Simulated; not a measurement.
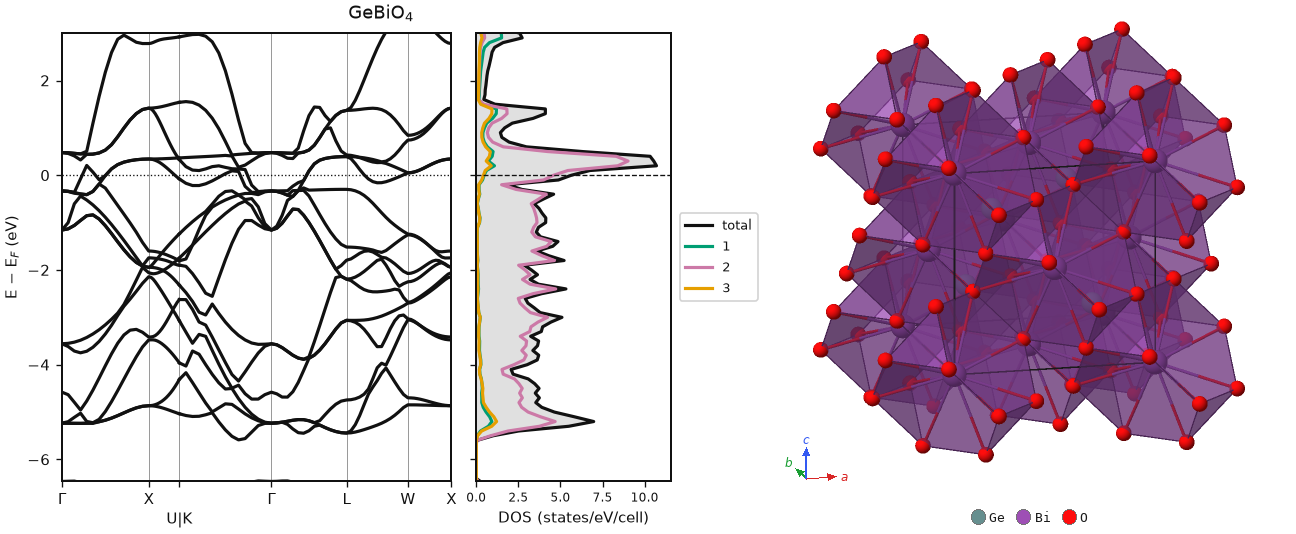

Band structure and density of states, beside the structure. Energies are counted from the Fermi level. The partial curves are projected on Löwdin-orthogonalised atomic shells.

The material is GeBiO₄, space group F-43m, 6 atoms in the cell.

Level of theory: DFT PBE, scalar-relativistic, plane waves, PAW, no spin polarisation, 10×10×10 k mesh, Gaussian smearing of 0.1 eV.

> The numbered curves are projections. Which is which? The candidates: Bi 6p, Ge 4p, O 2p.

1 is Ge 4p; 2 is O 2p; 3 is Bi 6p.

> Is there a gap at the Fermi level?

A metal: 2 bands cross the Fermi level along this path.

The structure is an invented one, so it need not be a known or stable phase. The electron count is odd and the run has no spin polarisation, so a magnetic state may lie lower. Spin-orbit coupling is left out, which matters for Bi.

The PBE single point behind this (6 atoms in its input) took 74 s of wall time on one thread of Arm Neoverse V1, with a peak memory of 0.46 GiB. The host was shared, and the program was a development build.
